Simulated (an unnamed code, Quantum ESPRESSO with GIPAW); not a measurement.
# A structural rule put to the test: 17O η_Q and bridging angle

All values are calculated: GIPAW with PBEsol, plane-wave PAW files from pslibrary 1.0.0 recipes, without spin-orbit coupling (Quantum ESPRESSO with GIPAW, a patched development version); field gradients by the unnamed code, PAW set soft_2.

Some cells are computed entries of the Materials Project and may be hypothetical forms.

The usual account: A straight bridge is axial, so η_Q tends to zero at 180°. The table holds 14 sites of 10 crystals, from the Crystallography Open Database or the Materials Project.

| crystal | space group | surroundings | bridging angle (°) | 17O η_Q |
| --- | --- | --- | --- | --- |
| P2O5 | Fdd2 | bridging P-O-P, 121° | 121.4 | 0.60 |
| P2O5 | P1 | bridging P-O-P, 123° | 122.5 | 0.55 |
| Al2Si2O5(OH)4 | Cm | bridging Si-O-Si, 131° | 131.1 | 0.56 |
| P2O5 | Fdd2 | bridging P-O-P, 134° | 133.8 | 0.32 |
| P2O5 | P1 | bridging P-O-P, 135° | 135.1 | 0.27 |
| AlPO4 | P3_121 | bridging Al-O-P, 139° | 138.9 | 0.16 |
| AlPO4 | P3_121 | bridging Al-O-P, 139° | 139.5 | 0.21 |
| Al2Si2O5(OH)4 | Cm | bridging Si-O-Si, 142° | 141.9 | 0.45 |
| Si2N2O | Cmc2_1 | bridging Si-O-Si, 147° | 147.1 | 0.09 |
| AlPO4 | P6_422 | bridging Al-O-P, 154° | 153.7 | 0.06 |
| BaAl2Si2O8 | P-3m1 | bridging Al-O-Si, 180° | 180.0 | 0.00 |
| SiP2O7 | P2_1/c | bridging P-O-P, 180° | 180.0 | 0.05 |
| SiP2O7 | P6_3/m | bridging P-O-P, 180° | 180.0 | 0.00 |
| RbPO3 | Cmcm | bridging P-O-P, 180° | 180.0 | 0.05 |

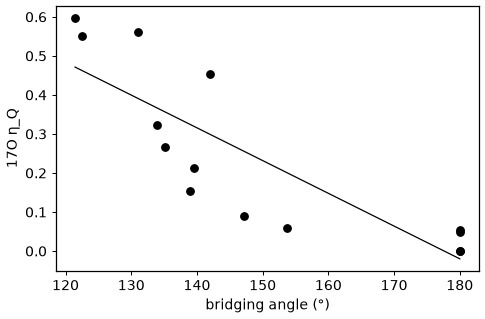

17O η_Q against the bridging angle, with the least-squares line.

**Question.** How well does a straight line hold, and what does it predict for these two sites?

| crystal | space group | surroundings | bridging angle (°) |
| --- | --- | --- | --- |
| P2O5 | P1 | bridging P-O-P, 135° | 134.9 |
| LiAlSi2O6 | C222 | bridging Si-O-Si, 166° | 166.5 |

Least squares gives y = 1.490 − 0.00839 x, with r = -0.84 and a scatter of 0.12 r.m.s. over a range of 0.598. The sign is the one that the account expects, and the rule is loose on these points. Farthest from the line is AlPO4 (bridging Al-O-P, 139°), by -0.17.

| crystal | from the line | calculated | miss |
| --- | --- | --- | --- |
| P2O5, P1, x = 134.9 | 0.36 | 0.27 | -0.09 |
| LiAlSi2O6, C222, x = 166.5 | 0.09 | 0.06 | -0.03 |

Both lie within twice the scatter. The plain mean of the fitted values, 0.24, would have missed by -0.03 and +0.18, so the line did better. These are static structures at 0 K.

Wall times in the study that this comes from, which may hold more runs than are used here (PBEsol), on shared hosts:

| program | run | formula | atoms | k-mesh | cutoff | hardware | runs | wall time |
| --- | --- | --- | --- | --- | --- | --- | --- | --- |
| unnamed code | SCF and fields at the nuclei | various | 10 to 20 | 4×4×2 to 4×4×3 | 420 eV | 4 threads of Arm Neoverse V2 | 5 | 1.2 to 3 s each |
| unnamed code | SCF and fields at the nuclei | various | 10 to 18 | 4×4×2 to 4×4×4 | 420 eV | 4 threads of Arm Neoverse V1 | 4 | 2.8 to 5.5 s each |
| unnamed code | SCF and fields at the nuclei | AlPO4 | 18 | 4×4×2 | 420 eV | 8 threads of Arm Neoverse V1 | 1 | 1.4 s |
| unnamed code | SCF and fields at the nuclei | SiP2O7 | 20 | 4×4×2 | 420 eV | 4 threads of Arm Neoverse N1 | 1 | 4 s |

Each time is that of one step. Some steps read the files of earlier runs, which need not all be listed here.

[Hosts, paths, dates, database ids (printed as entryN), source tags and the programs' standing remarks are cut or masked in the printed files.]

[This study's Quantum ESPRESSO runs used a patched development version (8.0dev).]
